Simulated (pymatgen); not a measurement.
# CaFe₄Sb₁₂ seen with X-rays and with neutrons

CaFe₄Sb₁₂ (space group Im3̄, No. 204), with a = 9.159 Å (computed by DFT). Both patterns were computed from this one structure by kinematic theory, for Cu Kα radiation (1.5418 Å) and neutrons of 2.41 Å (nuclear scattering alone). The axis Q = 4π sin θ/λ doesn’t depend on the wavelength, so lines of the same planes stand at the same place.

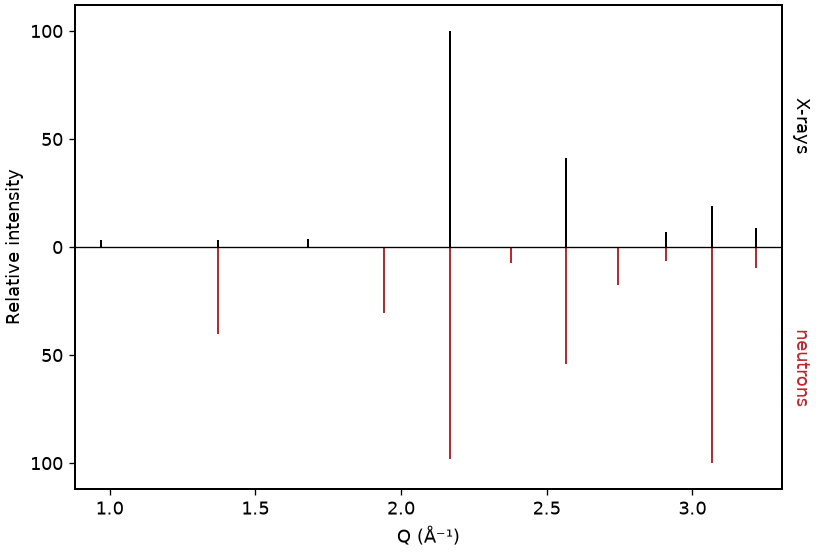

In the range that both cover, (310) (d = 2.896 Å) is the strongest line with X-rays and (402) (d = 2.048 Å) with neutrons. (402) goes from 19 % with X-rays to 100 % with neutrons. X-rays scatter from electrons, so Sb with 51 of them outweighs Ca with 20, and the atoms' scattering falls off towards high Q. Neutrons scatter from nuclei, without such a fall-off, and with scattering lengths that have nothing to do with the number of electrons: 5.6 fm for Sb, 9.4 fm for Fe and 4.7 fm for Ca. Both patterns are scaled to their strongest line in the range shown; lines under about 1 % are missing.

Wall times of the underlying runs (pymatgen, CaFe4Sb12), all on 1 thread of Arm Neoverse V2, shared host:

| run | wall time |
| --- | --- |
| X-ray powder pattern | 1.3 s |
| neutron powder pattern | 1.2 s |
